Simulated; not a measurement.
# V_N-Cd_Al (+2) in a 72-atom cell of AlN (P6_3mc), part 2 of 2

Aim: the structure, spin and electronic states of V_N-Cd_Al in AlN (P6_3mc) with charge +2. The model is a cell of 72 host atoms with 1 site emptied and Cd put on another atom's site.

Plane-wave PAW DFT, r2SCAN; relaxation and single points of a defect supercell at fixed charge in a uniform background.

So far: The starting structure; Geometry, r2SCAN.

## Step 2: Geometry, r2SCAN (continued)

Level of this step: plane-wave PAW DFT, r2SCAN; relaxation of all atoms of a defect supercell at fixed charge in a uniform background; PAW set soft_1.

The steps of the relaxation:

```
step  energy less that of the first step (eV)  largest force component (eV/Å)
   1                                   0.0000                          5.5128
   2                                  -3.6379                          1.9523
   3                                  -4.9009                          0.7599
   4                                  -5.0322                          0.4390
   5                                  -5.0435                          0.4044
   6                                  -5.0369                          0.4633
   7                                  -5.0833                          0.0626
   8                                  -5.0850                          0.0561
   9                                  -5.0845                          0.0925
  10                                  -5.0860                          0.0124
```

Relaxation steps 6, 9 were tried and not accepted.

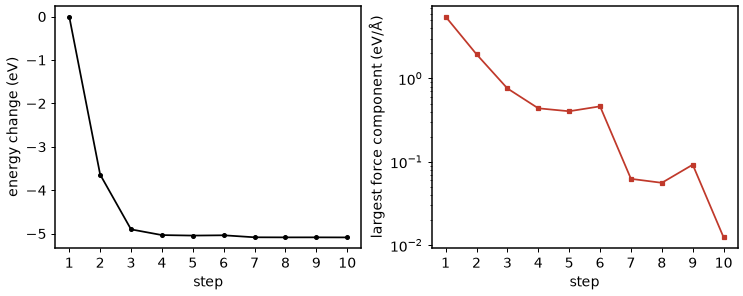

Energy and largest force along the relaxation.

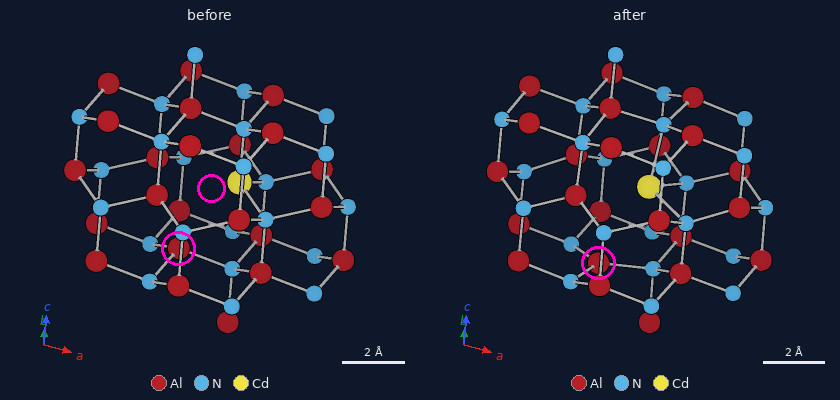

Before and after: the atoms that start within 5 Å of the centre. Al33, which moves most, is ringed if it is among them. A ring with no atom in it marks the empty centre.

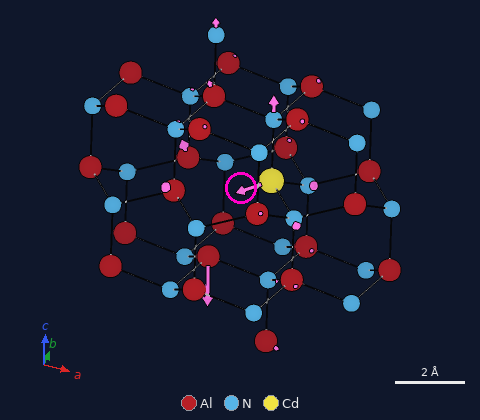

Displacements in the relaxation from the typed sites near the centre, exaggerated, the mean shift taken out; the longest in the cell stands for 0.53 Å. A ring marks the centre wherever it is empty.

The atoms that moved most (Å, from the sites as typed, ahead of the random displacement, the mean shift of all atoms taken out):

```
atom      dx      dy      dz  length
Al33   0.008   0.003  -0.527   0.527
Cd57  -0.275  -0.169  -0.140   0.352
 N63  -0.008   0.000   0.230   0.231
Al26   0.013  -0.185   0.091   0.206
Al34  -0.146   0.100   0.090   0.199
 N66  -0.029   0.152  -0.047   0.161
 N58   0.113  -0.091  -0.047   0.153
 N38  -0.008  -0.001   0.134   0.134
```

The largest force component ends at 0.0124 eV/Å, within the tolerance of 0.02 eV/Å. The energy fell by 5.09 eV, counted from the randomly displaced start.

Neighbours of the ideal centre at the end:

```
atom  distance (Å)
Cd57         0.595
 N58         2.528
 N66         2.529
Al34         2.562
Al26         2.575
 N63         2.581
Al33         2.864
 N59         2.942
```

## Step 3: Single point

The relaxed structure is kept and the sampling changed to a 2×2×2 shifted mesh. This run also reports how far each state near the gap is spread, and the spin density at the nuclei.

The sampling is now a 2×2×2 shifted mesh.

Contents of qp2_M2.point/input.yaml:

```yaml
crystal:
  checkpoint: "../qp2_M2.relax.run"
  host: checkpoint
total_charge: 2
basis:
  ecutwfc: 500
  xc_grid: 2
hamiltonian:
  xc: r2scan
  pseudopotentials: { kind: paw, paw: { folder: soft_1 } }
kpoints:
  mp_grid: { grid: [2, 2, 2], shift: [0.5, 0.5, 0.5] }
magnetization:
  spin_polarized: true
  initial_magnetization: 2
  spin_locking: { lock_magnetization: hard }
scf:
  occupations: { method: fermi_dirac, width: 0.01 }
  max_iter: 80
output:
  forces: true
  eigenvalues: true
  charged_corrections:
    epsilon: [4.49, 4.49, 4.72]
    static_epsilon: [8.15, 8.15, 9.65]
    defect_position: [0.666667, 0.5, 0.47]
  eigenstates: { localisation: true }
  populations: true
  efg: {}
checkpoint:
  read: "../qp2_M2.relax.run"
  write: "../qp2_M2.point.run"
  compress: false
  write_wavefunctions: false
  write_every: 100000
```

Started as:

```console
$ dft run input.yaml --threads 8 --pin off --max-ram 15073MiB --backend cpu --events-out ev --progress --plain --runs-dir out
```

Numbers of over 12 decimals in the logs are rounded to 6 here.

Output:

```text
[...]
crystal.checkpoint: the structure is that of <dir>, a `relax` run, at its step 10: its result, under r2scan at a charge of 2 e; 71 atoms read, 0 with a starting moment; crystal.structure_sha256 for this input is
Cd: output.efg is read without spin–orbit coupling, which moves field gradients at and beside such atoms by some per cent and up to a factor of two; PAW files take it under magnetization.noncollinear and magnetization.spin_orbit
[...]
Crystal: 71 atoms, lattice volume = 748.907 Å³
Basis set: ecut = 500 eV, 18913 PW (Γ), exchange–correlation on 144×144×150 points (8 copies of the dense FFT grid, shifted against one another)
Bands: 221, of which v1, the nominal top of the filled ones, is band 149 counted from 1 (148 counted from 0)
Symmetry: 1 space group operations
[...]
k-points: 4 of 8 (time reversal used)
[...]
Stability of the state it starts from, as read at its close in the collinear treatment: not read, because the mixer in use, unlike msr1, does not test its closes by its own steps (another_mixer); its run was given moments
Starting moments: Σ|m| = 2 μB on 71 of 71 sites; this step starts from the density that it was given
[...]
SCF iter  12: F=-40776.358616 eV  HF=-40776.358616 eV  |F-HF|=4.07e-10  |Δ(HF+E_count)|=   4.03e-9  Δρ=8.25e-7 (↑5.02e-7 ↓8.25e-7)  dr2=8.28e-9  dr2_τ=1.34e-10  dr2_m=6.21e-10  M=2.000 μB ∫|m|=2.213 μB  ethr=1.39e-11  ⟨swp⟩=3.0  Hψ=3872  notcnv=0
SCF 1 converged in 12 iterations: F = -40776.358616 eV  dr2 = 8.28e-9
[...]
this state was not tested for a lower state beside it, because the mixer in use, unlike msr1, does not test its closes by its own steps (another_mixer; see scf.mixing.algorithm and scf.lower_state_search)
SCF converged after 12 iterations
Magnetization: 2.0000 μB (150.0000 up, 148.0000 down)
Absolute magnetization: 2.2217 μB (∫|ρ↑−ρ↓|, with the PAW one-centre terms)
[...]
Per-site moments (μB) at R_I (Å): [(-6.903482521950454e-5, 0.773623), (-4.669639527143864e-5, 0.775617), (0.026184, 0.753923), [... 68 left out ...]
Free energy (F): -40776.358616 eV
[...]
Internal energy: -40776.358616 eV  (E = F + TS)
E sigma→0 (E₀):  -40776.358616 eV
Entropy (-TS):   -0.000000 eV (-0.000 meV/atom)
Fermi energy:    7.481461 (↑ 9.577738, ↓ 7.321770) eV
[...]
--- Forces (eV/Å), atoms counted from 1 ---
  atom   1  Al     0.02511592    -0.03543839    -0.01317905
  atom   2  Al    -0.00288846     0.00430262    -0.02346572
  [... 23 atoms left out ...]
  atom  26  Al    -0.01088893     0.00558950    -0.02347746
  [... 6 atoms left out ...]
  atom  33  Al     0.03363752    -0.02808888    -0.01471026
  atom  34  Al    -0.03860352     0.02029673    -0.04256320
  [... 1 atom left out ...]
  atom  36  Al     0.03209600    -0.01322028     0.00649981
  [... 2 atoms left out ...]
  atom  39  N     -0.02063792     0.01407435     0.01977278
  [... 17 atoms left out ...]
  atom  57  Cd    -0.04497083     0.08551718    -0.01775309
  atom  58  N      0.09374588    -0.07886304     0.02239678
  atom  59  N     -0.04844083    -0.00861687    -0.01665144
  [... 3 atoms left out ...]
  atom  63  N     -0.02567803    -0.01578570     0.04471301
  [... 2 atoms left out ...]
  atom  66  N      0.02859232    -0.01586200     0.02236684
  [... 5 atoms left out ...]
  max |Σ_I F_I| component: 2.16e-2 eV/Å
--- PAW observables at the nuclei: V_zz in 10²¹ V/m², potentials from the cell's mean, atoms counted from 1 ---
  [... 50 lines on atoms farther from the defect left out ...]
  atom  26  Al V_zz =    +7.231344   η = 0.1461   by run symmetry: allowed
            electrostatic potential = -1230.305735 V   contact ρ = 10109.512515 e/Å³   contact ρ_s (e/Å³): all electrons +0.177158, valence +0.164896
  [... 12 lines on atoms farther from the defect left out ...]
  atom  33  Al V_zz =    +8.461928   η = 0.0305   by run symmetry: allowed
[...]
atom  34  Al V_zz =    +7.118759   η = 0.1371   by run symmetry: allowed
[...]
atom  36  Al V_zz =    +1.368477   η = 0.1416   by run symmetry: allowed
[...]
atom  39  N  V_zz =    +0.808854   η = 0.7922   by run symmetry: allowed
[...]
atom  57  Cd V_zz =   -12.625300   η = 0.8015   by run symmetry: allowed
[...]
atom  58  N  V_zz =    +3.538632   η = 0.2170   by run symmetry: allowed
[...]
atom  59  N  V_zz =    +1.022440   η = 0.5468   by run symmetry: allowed
[...]
atom  63  N  V_zz =    +7.850197   η = 0.0653   by run symmetry: allowed
[...]
atom  66  N  V_zz =    +4.517394   η = 0.1822   by run symmetry: allowed
[...]
F Makov-Payne    = n/a  (the rows are of the electrons' constant alone; dft place-levels tells what screens the charge)
[...]
--- Band table (eV; the first three rows and the last of 8) ---
[...]
[... further k-points left out ...]
--- Löwdin populations: 71 sites ---
  site symbol       q [e]    m [muB]
     0     Al      1.8368    -0.0023
     1     Al      1.8353    -0.0035
  [... 23 atoms left out ...]
    25     Al      2.0074     0.1784
  [... 6 atoms left out ...]
    32     Al      1.9073     0.0440
    33     Al      2.0111     0.1809
  [... 1 atom left out ...]
    35     Al      1.8884    -0.0155
  [... 2 atoms left out ...]
    38      N      6.0430     0.0468
  [... 17 atoms left out ...]
    56     Cd     18.5386     0.0862
    57      N      6.0885     0.1614
    58      N      6.0528     0.0478
  [... 3 atoms left out ...]
    62      N      5.9326     0.5014
  [... 2 atoms left out ...]
    65      N      6.0548     0.2383
  [... 5 atoms left out ...]
  spilling = 0.008320 (of n_electrons = 298.000000)
```

Elapsed: 93 s, on 8 threads of Arm Neoverse V2, shared host; peak memory 7.5 GiB.

Under r2SCAN at a 2×2×2 shifted mesh the largest force component on this structure is 0.09 eV/Å.

From eigenstates.tsv, first k-point; energies on the run's zero. The participation number counts the atoms that a state is spread over, of 71; bands count from 0.

```
spin  band  energy (eV)  occupation  participation  largest share on  share
down   142        6.498        1.00           34.9               N67   0.07
down   143        6.596        1.00           39.3               N66   0.06
down   144        6.645        1.00           37.7               N23   0.06
down   145        6.759        1.00           34.1               N16   0.06
down   146        6.800        1.00           34.3               N66   0.05
down   147        7.174        1.00            7.3               N58   0.28
down   148        7.495        0.00            7.6               N63   0.29
down   149        8.730        0.00           10.0              Cd57   0.23
down   150       12.164        0.00           11.2              Al26   0.22
down   151       12.271        0.00           15.8              Al33   0.17
down   152       12.484        0.00           14.5              Al34   0.15
  up   144        6.572        1.00           37.5               N66   0.06
  up   145        6.641        1.00           36.8               N23   0.06
  up   146        6.746        1.00           35.9               N43   0.05
  up   147        6.829        1.00           15.8               N58   0.21
  up   148        6.907        1.00           17.6               N66   0.16
  up   149        7.497        1.00           12.1              Cd57   0.20
  up   150       11.658        0.00            8.8              Al26   0.24
  up   151       11.922        0.00           12.9              Al33   0.18
  up   152       12.126        0.00           12.5              Cd57   0.19
  up   153       12.967        0.00           48.7              Al34   0.05
  up   154       13.166        0.00           63.6              Al68   0.03
```

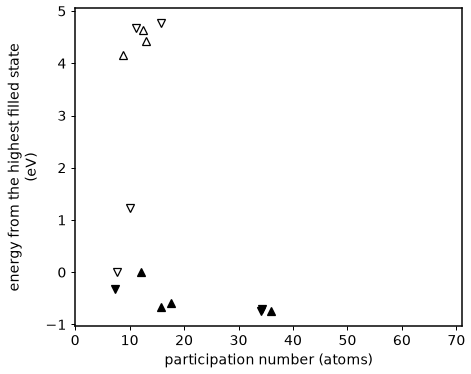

States next to the filling edge at the first k-point: energy against spread. Filled marks are occupied, open marks empty; triangles up and down are the spins.

Under r2SCAN at the first k-point of a 2×2×2 shifted mesh, the highest filled state is spin up, spread over 12 of 71 atoms, and the lowest empty one, 0.00 eV below it, is spin down, spread over 8 of 71 atoms.

Löwdin populations of the atoms near the centre, and their excess over far atoms of the same element, which can also hold differences between inequivalent host sites (the log counts sites from 0):

```
atom  distance from the centre (Å)  electrons  excess
Cd57                          0.59     18.539       -
 N58                          2.53      6.089   0.033
 N66                          2.53      6.055   0.000
Al34                          2.56      2.011   0.166
Al26                          2.57      2.007   0.162
 N63                          2.58      5.933  -0.123
Al33                          2.86      1.907   0.062
 N59                          2.94      6.053  -0.002
```

The largest moments in the atoms' spheres: N63 0.34, N66 0.16, N58 0.11, Cd57 0.06, N62 0.05, N70 0.04 μB.

Contact couplings A = (2/3) μ0 ge μB gN μN ρs / (2S h), for each element's most abundant magnetic isotope:

```
atom  isotope  distance from the centre (Å)  contact spin density (e/Å³)  A (MHz)
Cd57    111Cd                          0.59                         5.11   -360.3
Al34     27Al                          2.56                        0.201     17.4
Al26     27Al                          2.57                        0.177     15.3
 N63      14N                          2.58                        0.498     11.9
Al60     27Al                          3.69                       -0.115     -9.9
Al68     27Al                          3.70                       -0.110     -9.5
Al41     27Al                          5.00                       0.0674      5.8
Al33     27Al                          2.86                      -0.0672     -5.8
 N66      14N                          2.53                        0.202      4.8
Al65     27Al                          3.28                      -0.0510     -4.4
```

From the caveats of place-levels on the r2SCAN run of this state at a 2×2×2 shifted mesh, each cut to its opening words:

- charge +2 (2 μB): it parts from the run at its places by a charge that spreads by about 1.4 Å along one vector (1.4 Å or more is wide), by its potential at epsilon [4.49, 4.49, [...]
- charge +2 (2 μB): its alignment with the host at atomic sites is doubtful: the mean over the far sites moves by -0.0688 eV from their farther parts to their nearer, more than [...]
- charge +2 (2 μB): the far atoms show a dipole or second moment of the defect's charge, for which the correction takes or leaves out 0.068 eV: further moments aren't read, and [...]
- charge +2 (2 μB): its moments are held at its close (magnetization.spin_locking), by a field of 0.020 eV a Bohr magneton, and its energy and levels are of the state that this [...]
- charge +2 (2 μB): flagged: stability check not made

## Step 4: Outcome

```
charge                                                                 : +2
total moment                                                           : 2.00 μB, locked in the input
energy over the lowest state of this charge, uncorrected               : 0.67 eV
energy gained in the first finished relaxation of this state as set up : 5.09 eV, from the randomly displaced start
largest displacement from the ideal sites                              : 0.53 Å
atoms nearest to the centre                                            : Cd 0.59, N 2.53, N 2.53, Al 2.56, Al 2.57, N 2.58 Å
correction by place-levels, image charge and alignment (r2SCAN)        : 1.26 eV
highest filled state at the first k-point                              : spin up, spread over 12 of 71 atoms
lowest empty state at the first k-point                                : 0.00 eV below it, spin down, spread over 8 of 71 atoms
largest contact hyperfine coupling                                     : -360 MHz (111Cd, Cd57)
```

In words: At charge +2 the cell relaxes by 5.09 eV from its start (a figure that depends in part on that start) in its first finished relaxation; after the last one (r2SCAN) atoms stand up to 0.53 Å from the ideal sites; at the first k-point the highest filled state is spread over 12 of 71 atoms and the lowest empty one lies 0.00 eV below it. place-levels (r2SCAN) holds charge +2 at 0 μB (lowest) and 2 μB (0.35 eV over the lowest), and puts (+3/+2) at -0.06 eV (with band filling) and (+2/+1) at 0.17 eV above the valence top, with a gap of 4.88 eV. Another run of this charge, with another spin or start, lies 0.67 eV lower under r2SCAN at a 2×2×2 shifted mesh, so this is not the ground state. The energy fell by 5.086 eV from the randomly displaced start; against the sites as typed, Al33 ends farthest off, by 0.53 Å, once the mean shift is taken out. What this leaves open: r2SCAN makes the gap too small and tends to spread out bound carriers; spin–orbit coupling, which can matter with heavy atoms, is left out.

[Logs are printed without paths, hosts, clocks, repeated set-up lines and the standing remarks that a program may print on its own settings, such as how far it seeks lower states.]

[Hosts, paths, dates, database ids (printed as entryN), source tags and the programs' standing remarks are cut or masked in the printed files.]

[A defect's name tells the site on which it was built; relaxed atoms can leave that site.]

[For some hosts the program warned that the k-mesh of the response run may be too coarse for force constants and the static dielectric constant; such warnings are not shown here.]
